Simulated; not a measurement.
**Ta3N5: dielectric-response calculation**

The run: dielectric-response calculation of Ta3N5 (16 atoms in the cell). Method and program: DFT PBE, scalar-relativistic, plane waves, PAW, no spin polarisation.

The structure derives from an entry of the Crystallography Open Database.

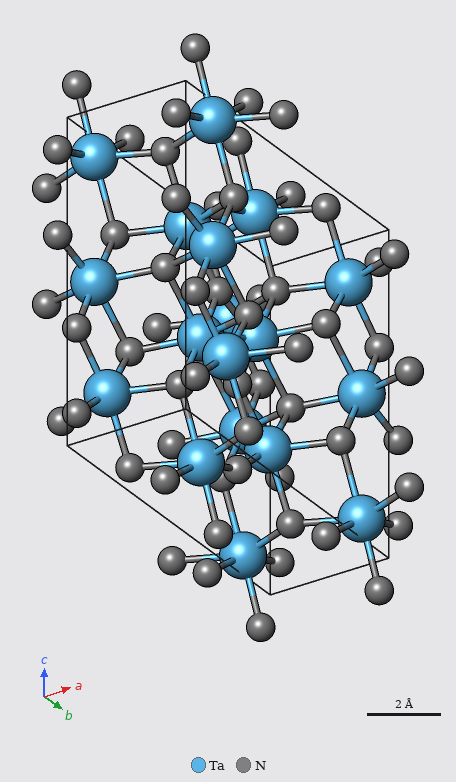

**Figure 1.** The structure as given in the input (ball-and-stick view of the cell 2 times as large as that of the calculation, set on its symmetry axes, seen at an oblique angle; bonded neighbours outside the cell are drawn too).

## Summary

```csv
quantity,value
outcome,converged
space group (tolerance 0.01 Å),Cmcm (63)
electrons treated,128
free energy,−63450.1805 eV
Fermi energy,11.946 eV
gap on the k-point mesh,1.29 eV
largest force (length of the vector),0.007 eV/Å
"ε∞ (xx, yy, zz)","10.61, 10.63, 9.94"
Born charges (mean of the diagonal),"Ta1, Ta2 (7.54 e); Ta3, Ta4, Ta5, Ta6 (6.93 e); N13, N14, N15, N16 (−4.44 e); N7, N8 (−4.41 e); N9, N10, N11, N12 (−4.07 e)"
hardware,"4 threads of Arm Neoverse V2, 24 GiB of memory available, shared host"
wall time,3.3 min (CPU time 13 min)
peak memory,2.6 GiB
```

## Remarks

Warnings of the run: the k-point mesh is coarse for the field response. Spin–orbit coupling is left out, which matters for Ta.

## Input
```yaml
crystal:
  lattice:
    - [1.9404403916, -5.1156816826, 0.0]
    - [1.9404403916, 5.1156816826, 0.0]
    - [0.0, 0.0, 10.256816256]
  atoms:
    - { symbol: Ta, position: [0.8018460347, 0.1981539653, 0.25] }
    - { symbol: Ta, position: [0.1981539653, 0.8018460347, 0.75] }
    - { symbol: Ta, position: [0.8664577951, 0.1335422049, 0.559653367] }
    - { symbol: Ta, position: [0.1335422049, 0.8664577951, 0.059653367] }
    - { symbol: Ta, position: [0.1335422049, 0.8664577951, 0.440346633] }
    - { symbol: Ta, position: [0.8664577951, 0.1335422049, 0.940346633] }
    - { symbol: "N", position: [0.2362157183, 0.7637842817, 0.25] }
    - { symbol: "N", position: [0.7637842817, 0.2362157183, 0.75] }
    - { symbol: "N", position: [0.9530704473, 0.0469295527, 0.1200391267] }
    - { symbol: "N", position: [0.0469295527, 0.9530704473, 0.6200391267] }
    - { symbol: "N", position: [0.0469295527, 0.9530704473, 0.8799608733] }
    - { symbol: "N", position: [0.9530704473, 0.0469295527, 0.3799608733] }
    - { symbol: "N", position: [0.6907947985, 0.3092052015, 0.0733387586] }
    - { symbol: "N", position: [0.3092052015, 0.6907947985, 0.5733387586] }
    - { symbol: "N", position: [0.3092052015, 0.6907947985, 0.9266612414] }
    - { symbol: "N", position: [0.6907947985, 0.3092052015, 0.4266612414] }
basis:
  ecutwfc: 420
  ecutrho_ratio: 4
kpoints:
  mp_grid: { grid: [6, 6, 2] }
hamiltonian:
  xc: pbe
scf:
  occupations: { method: fixed }
output:
  forces: true
  stress: false
  eigenvalues: true
dielectric:
  field_mesh: kpoints
```

Launched with:
```bash
dft run input.yaml --threads 4 --pin off --max-ram 10240MiB --backend cpu --events-out ev --progress --plain --runs-dir out
```

## Output
```
Engine: dft, aarch64-unknown-linux-gnu
Pseudopotentials: kind: paw
Pseudopotential: Ta, paw, valence charge 13, recommended cutoff 420 eV (normal), Ta.paw
Pseudopotential: N, paw, valence charge 5, recommended cutoff 420 eV (normal), N.paw
Functional definition: PBE
  parameter kappa = 0.804
  parameter beta = 0.06672455060314922
  exchange = pbe_x(kappa = kappa, mu = beta*pi^2/3)
  correlation = pbe_c(beta = beta)
Crystal: 16 atoms, lattice volume = 203.632 Å³
Basis set: ecut = 420 eV, 3997 PW (Γ), exchange–correlation on 80×80×144 points (8 copies of the dense FFT grid, shifted against one another)
Bands: 80, of which v1, the nominal top of the filled ones, is band 64 counted from 1 (63 counted from 0)
Symmetry: 8 space group operations
k-points: 40 of 72 (irreducible under 1 space group operation, time reversal used)
Non-local potential: Ta, projectors of the file, l = 0: 3, l = 1: 2, l = 2: 2, l = 3: 1
Non-local potential: N, projectors of the file, l = 0: 2, l = 1: 2, l = 2: 1
PAW form: soft (Blöchl's): semilocal exchange-correlation on the pseudo side does not see the compensation charge
PAW one-centre angular grid: Ta, 590 points (default); XC on 64 Gauss nodes
PAW one-centre angular grid: N, 110 points (default); XC on 64 Gauss nodes
Initial density: superposition of atomic densities (neutral atoms: chi_scale 0, normalization atom), corrected by the library's trained network
Initial wavefunctions: pseudopotential atomic-orbital guess
Functional: x = pbe(κ = 0.804, μ = 0.2195149727645171), c = pbe(β = 0.06672455060314922)
SCF iter   1: F=—  HF=-63450.196565 eV  |F-HF|=—  |Δ(HF+E_count)|=         —  Δρ=7.31e-3  dr2=9.35e-2  ethr=1.77e-3  ⟨swp⟩=5.0  Hψ=11044  notcnv=0  defer=553
preconditioner: auto → Resta (q_TF=auto, 2.525 Å⁻¹)  ε∞=7.2  [insulator: Δε(μ)=1.364 eV  Ē_g=9.384 eV  n_scr=56 (ndim 8)  ℏωp=23.3 eV  f_vac=0.061  ε∞_Penn≈7.2]
SCF iter   2: F=—  HF=-63450.180069 eV  |F-HF|=—  |Δ(HF+E_count)|=   1.65e-2  Δρ=3.49e-3  dr2=1.12e-2  ethr=7.31e-5  ⟨swp⟩=2.0  Hψ=5105  notcnv=0  defer=560
SCF iter   3: F=—  HF=-63450.180222 eV  |F-HF|=—  |Δ(HF+E_count)|=   1.53e-4  Δρ=1.64e-3  dr2=3.22e-3  ethr=8.74e-6  ⟨swp⟩=2.2  Hψ=4103  notcnv=0  defer=560
SCF iter   4: F=—  HF=-63450.180493 eV  |F-HF|=—  |Δ(HF+E_count)|=   2.71e-4  Δρ=2.40e-4  dr2=1.06e-4  ethr=2.51e-6  ⟨swp⟩=2.0  Hψ=4314  notcnv=0  defer=560
SCF iter   5: F=—  HF=-63450.180536 eV  |F-HF|=—  |Δ(HF+E_count)|=   4.36e-5  Δρ=1.27e-4  dr2=4.78e-5  ethr=8.29e-8  ⟨swp⟩=2.0  Hψ=4403  notcnv=0  defer=487
SCF iter   6: F=—  HF=-63450.180538 eV  |F-HF|=—  |Δ(HF+E_count)|=   1.26e-6  Δρ=4.40e-5  dr2=4.69e-6  ethr=3.73e-8  ⟨swp⟩=2.0  Hψ=4329  notcnv=0  defer=397
SCF iter   7: F=—  HF=-63450.180464 eV  |F-HF|=—  |Δ(HF+E_count)|=   7.40e-5  Δρ=1.20e-5  dr2=2.92e-7  ethr=3.66e-9  ⟨swp⟩=2.0  Hψ=4388  notcnv=0  defer=397
SCF iter   8: F=—  HF=-63450.180464 eV  |F-HF|=—  |Δ(HF+E_count)|=   4.49e-7  Δρ=2.61e-6  dr2=1.93e-8  ethr=2.28e-10  ⟨swp⟩=2.0  Hψ=4400  notcnv=0  defer=397
SCF iter   9: F=—  HF=-63450.180464 eV  |F-HF|=—  |Δ(HF+E_count)|=   3.03e-8  Δρ=1.77e-6  dr2=7.59e-9  ethr=1.50e-11  ⟨swp⟩=2.0  Hψ=4515  notcnv=0  defer=397
SCF iter  10: F=—  HF=-63450.180464 eV  |F-HF|=—  |Δ(HF+E_count)|=   1.48e-9  Δρ=1.05e-6  dr2=2.74e-9  ethr=5.93e-12  ⟨swp⟩=2.0  Hψ=4395  notcnv=0  defer=397
SCF iter  11: F=—  HF=-63450.180464 eV  |F-HF|=—  |Δ(HF+E_count)|=  7.93e-10  Δρ=4.27e-7  dr2=4.92e-10  ethr=2.14e-12  ⟨swp⟩=2.0  Hψ=4049  notcnv=0  defer=397
SCF iter  12: F=—  HF=-63450.180464 eV  |F-HF|=—  |Δ(HF+E_count)|=  2.91e-10  Δρ=1.92e-7  dr2=1.00e-10  ethr=1.00e-12  ⟨swp⟩=14.1  Hψ=16470  notcnv=0
SCF iter  13: F=-63450.180464 eV  HF=-63450.180464 eV  |F-HF|=1.46e-11  |Δ(HF+E_count)|=  7.28e-11  Δρ=3.79e-8  dr2=4.38e-12  ethr=1.00e-12  ⟨swp⟩=4.1  Hψ=9823  notcnv=0
SCF 1 converged in 13 iterations: F = -63450.180464 eV  dr2 = 4.38e-12
  greatest PAW one-centre occupation: 0.999 electrons in one spin orbital (limit 2), on the Ta atom at site 5 (counted from 0), in its partial waves of l = 0
```

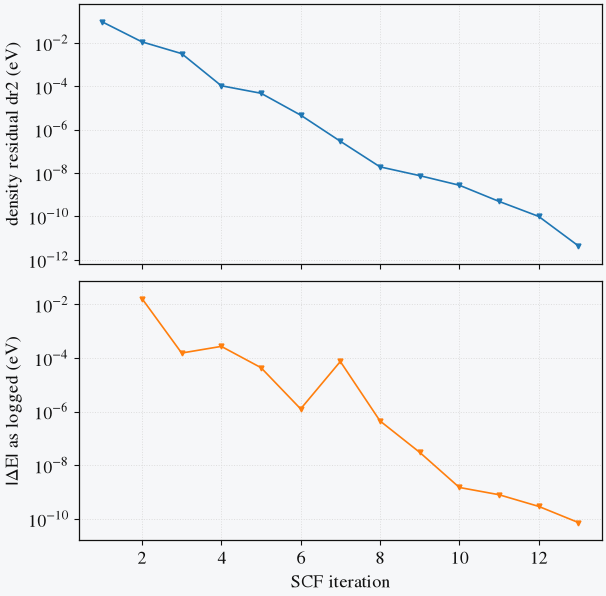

**Figure 2.** Convergence of the self-consistent field: density residual dr2 and size of the energy change against the SCF iteration. The residual falls at every step.

```
NSCF: frozen V_eff on 2 k-points
DFPT response loops at Γ: preconditioner auto → Resta (q_TF=auto, 2.525 Å⁻¹)  ε∞=6.8 (no band partly filled); β = 1.00, the filter's whole step (`scf.mixing.beta` (0.50) is not read by the response loops at its default; to damp them type it under 1.00, their step now; it binds the ground state too); Broyden in place of MSR1
WARN: field response: the 6×6×2 k-mesh looks too coarse for the field response at k = (0.3333, -0.3333, 0.0000), direct gap 1.502 eV: take ε∞, Z* and everything formed from them as unconverged in the mesh. The response there varies over an interband length of 2.34 Å as this mesh's differences read it, which a coarse mesh reads short; the mesh's real-space period, 23.3 Å, is under 14 times that, 32.8 Å: field_mesh: auto, beside no phonons.dynamical_quadrupoles, solves it inside a basis that this mesh spans and, under method: fd, where it gets none, on a denser mesh; else type a denser kpoints.mp_grid, and compare
SCF converged after 13 iterations
Free energy (F): -63450.180464 eV
Harris-Foulkes:  -63450.180464 eV  (|F-HF|=1.46e-11)
Internal energy: -63450.180464 eV  (E = F + TS)
E sigma→0 (E₀):  -63450.180464 eV
Fermi energy:    11.946234 eV
--- Per-component energies (eV) ---
  E_band       = -990.444708
  E_kinetic    = 3497.806568
  E_local      = -7453.897341  (includes V_loc(G=0)·N_el)
  E_nonlocal   = 544.006887
  E_hartree    = 2639.545347
  E_xc         = -1911.476780
  E_vxc        = -1987.292226  (∫ρ·V_xc dr)
  E_paw        = -51653.233709  (= ΣΔE_a)
  E_vpaw       = -870.161191  (= ΣTr[D̂ρ^β])
  E_aug_tail   = 0.001801  (compensation charges beyond the density's cutoff)
  E_ewald      = -9112.933236
  E_smearing   = -0.000000  (= −TS)
  E_closure    = -0.000000  (closes the sum)
  Σ components = -63450.180464   (vs F -63450.180464, Δ=0.00e0)
--- Forces (eV/Å), atoms counted from 1 ---
  atom   1  Ta    -0.00000000     0.00490896     0.00000000
  atom   2  Ta     0.00000000    -0.00490896     0.00000000
  atom   3  Ta     0.00000000    -0.00031062     0.00618832
  atom   4  Ta    -0.00000000     0.00031062     0.00618832
  atom   5  Ta    -0.00000000     0.00031062    -0.00618832
  atom   6  Ta     0.00000000    -0.00031062    -0.00618832
  atom   7  N     -0.00000000    -0.00422175     0.00000000
  atom   8  N      0.00000000     0.00422175     0.00000000
  atom   9  N      0.00000000    -0.00189522    -0.00675353
  atom  10  N     -0.00000000     0.00189522    -0.00675353
  atom  11  N     -0.00000000     0.00189522     0.00675353
  atom  12  N      0.00000000    -0.00189522     0.00675353
  atom  13  N     -0.00000000     0.00065531     0.00196314
  atom  14  N      0.00000000    -0.00065531     0.00196314
  atom  15  N      0.00000000    -0.00065531    -0.00196314
  atom  16  N     -0.00000000     0.00065531    -0.00196314
  max |Σ_I F_I| component: 1.73e-18 eV/Å
--- Band table (eV; the first three rows and the last of 40) ---
  k-point 0: bands = ["-56.1140", "-56.1133", "-55.9332", "-55.9327", "-55.9087", "-55.9084", "-22.8400", "-22.8216", "-22.7919", "-22.6748", "-22.6655", "-22.6638", "-22.6622", "-22.6226", "-22.4955", "-22.4867", "-22.4631", "-22.4571", "-22.4543", "-22.4461", "-22.4355", "-22.4012", "-22.3412", "-22.3215", "-3.5419", "-2.6721", "-2.4765", "-1.8380", "-1.7218", "-1.6248", "-1.1825", "-1.0712", "-0.8681", "-0.8211", "6.2192", "6.5865", "6.9109", "7.0749", "7.1502", "7.3563", "7.3712", "7.4803", "7.6284", "7.7190", "7.7415", "7.8002", "8.1343", "8.1500", "8.5184", "8.7317", "9.0391", "9.0875", "9.4187", "9.6686", "10.2477", "10.2709", "10.5957", "10.8748", "10.9745", "11.0699", "11.1437", "11.4384", "11.6721", "11.9322", "13.4631", "13.7089", "14.1031", "14.4340", "14.8043", "14.9786", "15.1077", "15.5233", "15.7736", "15.8210", "15.9946", "16.0429", "16.4253", "17.3908", "17.4329", "17.7180"]
  k-point 1: bands = ["-56.1136", "-56.1136", "-55.9329", "-55.9329", "-55.9085", "-55.9085", "-22.8301", "-22.8301", "-22.7556", "-22.7556", "-22.6687", "-22.6687", "-22.6205", "-22.6205", "-22.4763", "-22.4763", "-22.4654", "-22.4654", "-22.4392", "-22.4392", "-22.4316", "-22.4316", "-22.3348", "-22.3348", "-3.2513", "-3.2513", "-2.0697", "-2.0697", "-1.5886", "-1.5886", "-1.0738", "-1.0738", "-0.9226", "-0.9226", "6.5715", "6.5715", "6.7197", "6.7197", "7.1709", "7.1709", "7.2845", "7.2845", "7.7780", "7.7780", "7.9503", "7.9503", "8.1601", "8.1601", "8.6128", "8.6128", "8.8540", "8.8540", "10.1653", "10.1653", "10.2471", "10.2471", "10.7932", "10.7932", "10.9402", "10.9402", "11.2328", "11.2328", "11.4217", "11.4217", "13.6079", "13.6079", "14.4898", "14.4898", "14.6160", "14.6160", "15.4245", "15.4245", "15.5671", "15.5671", "15.9987", "15.9987", "17.0868", "17.0868", "17.6395", "17.6395"]
  k-point 2: bands = ["-56.1136", "-56.1130", "-55.9321", "-55.9318", "-55.9094", "-55.9091", "-22.8393", "-22.8248", "-22.7799", "-22.7008", "-22.6812", "-22.6782", "-22.6675", "-22.6228", "-22.5141", "-22.4995", "-22.4808", "-22.4621", "-22.4505", "-22.4436", "-22.4248", "-22.3990", "-22.3404", "-22.3280", "-3.3039", "-2.4338", "-2.2520", "-1.6692", "-1.5931", "-1.5255", "-1.1129", "-1.0682", "-0.8348", "-0.7814", "6.0621", "6.4242", "6.5978", "6.9504", "7.0788", "7.1679", "7.2416", "7.4600", "7.4722", "7.6195", "7.7063", "7.8031", "7.9386", "8.0399", "8.3268", "8.4882", "9.1058", "9.4057", "9.5240", "10.0196", "10.3277", "10.3753", "10.4995", "10.6573", "10.8096", "10.9928", "11.0820", "11.2814", "11.3729", "11.8329", "13.9927", "14.1426", "14.3402", "14.7174", "14.8456", "15.1152", "15.4047", "15.4340", "15.4634", "15.8157", "15.9163", "16.0922", "16.2091", "16.3898", "16.6981", "16.7286"]
  k-point 39: bands = ["-56.1136", "-56.1136", "-55.9249", "-55.9249", "-55.9166", "-55.9166", "-22.8341", "-22.8341", "-22.6813", "-22.6813", "-22.6717", "-22.6717", "-22.6519", "-22.6519", "-22.5231", "-22.5231", "-22.4997", "-22.4997", "-22.4124", "-22.4124", "-22.3831", "-22.3831", "-22.3675", "-22.3675", "-2.8523", "-2.8523", "-2.1902", "-2.1902", "-1.6904", "-1.6904", "-1.4069", "-1.4069", "-0.8246", "-0.8246", "6.3949", "6.3949", "6.7010", "6.7010", "7.0098", "7.0098", "7.2657", "7.2657", "7.9069", "7.9069", "8.1088", "8.1088", "8.1163", "8.1163", "9.2318", "9.2318", "9.7692", "9.7692", "9.8201", "9.8201", "9.8819", "9.8819", "10.2816", "10.2816", "10.6059", "10.6059", "10.7633", "10.7633", "11.3768", "11.3768", "13.6004", "13.6004", "14.6491", "14.6491", "14.9824", "14.9824", "15.4985", "15.4985", "15.8825", "15.8825", "16.2247", "16.2247", "16.5557", "16.5557", "17.4052", "17.4052"]
--- Dielectric response (ions clamped): 3 representative field directions + reference, on 40 of 72 k-points (Σ response iterations 33) ---
  k mesh reduced under 1 symmetry operation, with k and −k counted as one. Each operation leaves every solved perturbation unchanged. A smaller set is not considered because the run solves the response to a homogeneous field
  ε∞ (high-frequency dielectric tensor):
       10.605297    -0.000000    -0.000000
        0.000000    10.625803    -0.000000
        0.000000    -0.000000     9.938246
  Born effective charges Z* (e; rows j = field, columns β = displacement):
    site 0:
         7.18404    0.00000    0.00000
        -0.00000    6.68327   -0.00000
        -0.00000    0.00000    8.76432
    site 1:
         7.18404   -0.00000    0.00000
         0.00000    6.68327    0.00000
         0.00000    0.00000    8.76432
    site 2:
         7.31480   -0.00000    0.00000
         0.00000    7.71635    0.78694
         0.00000    0.59475    5.77286
    site 3:
         7.31480   -0.00000   -0.00000
        -0.00000    7.71635   -0.78694
         0.00000   -0.59475    5.77286
    site 4:
         7.31480    0.00000    0.00000
        -0.00000    7.71635    0.78694
        -0.00000    0.59475    5.77286
    site 5:
         7.31480    0.00000   -0.00000
         0.00000    7.71635   -0.78694
        -0.00000   -0.59475    5.77286
    site 6:
        -6.42709    0.00000    0.00000
        -0.00000   -2.66715   -0.00000
        -0.00000    0.00000   -4.12987
    site 7:
        -6.42709    0.00000    0.00000
         0.00000   -2.66715    0.00000
         0.00000    0.00000   -4.12987
    site 8:
        -1.06962   -0.00000   -0.00000
        -0.00000   -6.31425   -0.69168
        -0.00000   -1.50136   -4.81701
    site 9:
        -1.06962    0.00000    0.00000
         0.00000   -6.31425    0.69168
        -0.00000    1.50136   -4.81701
    site 10:
        -1.06962   -0.00000   -0.00000
         0.00000   -6.31425   -0.69168
         0.00000   -1.50136   -4.81701
    site 11:
        -1.06962    0.00000    0.00000
        -0.00000   -6.31425    0.69168
         0.00000    1.50136   -4.81701
    site 12:
        -6.62365    0.00000   -0.00000
         0.00000   -3.41016    0.39752
         0.00000    0.12338   -3.27308
    site 13:
        -6.62365   -0.00000   -0.00000
        -0.00000   -3.41016   -0.39752
         0.00000   -0.12338   -3.27308
    site 14:
        -6.62365    0.00000   -0.00000
        -0.00000   -3.41016    0.39752
        -0.00000    0.12338   -3.27308
    site 15:
        -6.62365    0.00000    0.00000
         0.00000   -3.41016   -0.39752
        -0.00000   -0.12338   -3.27308
  Z* charge neutrality: 5.670e-5 e pre-enforcement
  k-mesh period / interband length: 23.3 Å / 2.34 Å = 9.94 at k = (0.3333, -0.3333, 0.0000), direct gap 1.502 eV — UNDER 14: by this measure the k-mesh is too coarse for the response
```
